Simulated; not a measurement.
# The crystal structure of SrAl₂S₄

SrAl₂S₄ (space group Cccm, No. 66), with a = 5.917 Å, b = 10.367 Å and c = 10.415 Å. This is the relaxed structure, by PBEsol.

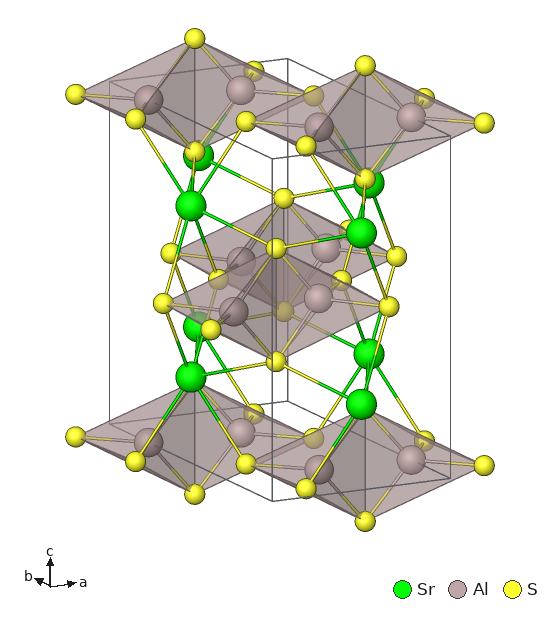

The Al atoms sit inside the shaded polyhedra. Thin lines mark the conventional cell. Atoms beyond the cell are drawn where they complete the neighbours of those inside.

Each Sr has eight S neighbours, 3.07–3.11 Å away, at the corners of a square antiprism. Around each Al lie four S, at the corners of a distorted tetrahedron, 2.25–2.29 Å away. The SrS₈ square antiprisms share edges and corners with one another. The AlS₄ tetrahedra share edges with one another. Each S is bound to two Al and two Sr. Taken together, the bonds run through the whole crystal in three dimensions.

With 4 formula units in a cell of 638.9 Å³ the density is 2.81 g/cm³. The structure is taken as given: this run doesn't tell whether it is the form that the compound takes at room conditions.

Cost of the run (cell relaxation, PBEsol, SrAl2S4, 14 atoms, k-mesh 6×6×3, cutoff 420 eV): 31 s of wall time on 4 threads of Arm Neoverse V2, shared host.
